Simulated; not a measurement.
# Band structure of MgF₂

Sellaite (MgF₂), tetragonal, space group P4₂/mnm (No. 136), a = 4.625 Å and c = 3.052 Å. The plot shows bands computed with PBE (a plane-wave cutoff of 420 eV and 4 × 4 × 6 k-points). Dots are the computed points. Zero is the top of the valence band.

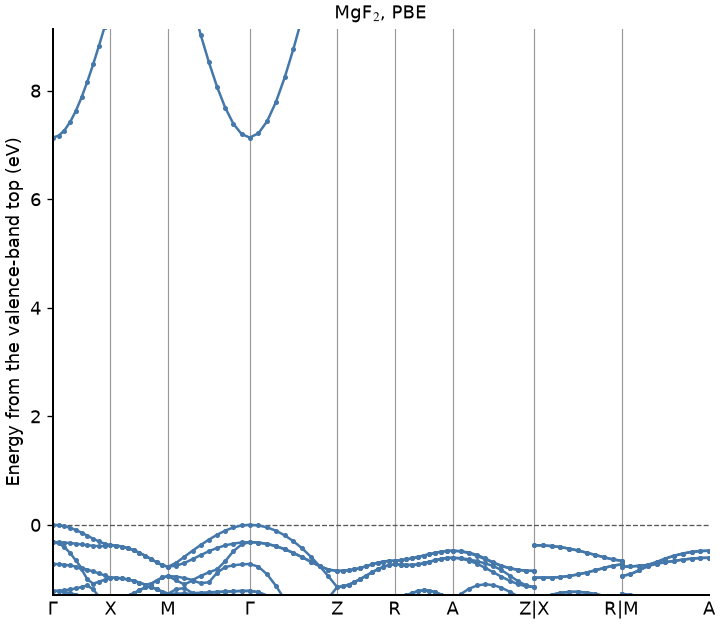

**Where on the path does the valence band peak?** At Γ.

**Where does the lowest empty state lie?** At Γ.

**Is the gap on this path direct, and how large is it?** Direct, 7.13 eV.

PBE as a rule gives too small a gap, so the measured one is probably larger.

Run time: 11 s on 1 × NVIDIA H100 80GB HBM3 (shared by up to 6 runs) with 3 threads of AMD EPYC 7R13 (Zen 3), shared host (SCF and bands, PBE, MgF2, 6 atoms, k-mesh 4×4×6, cutoff 420 eV).
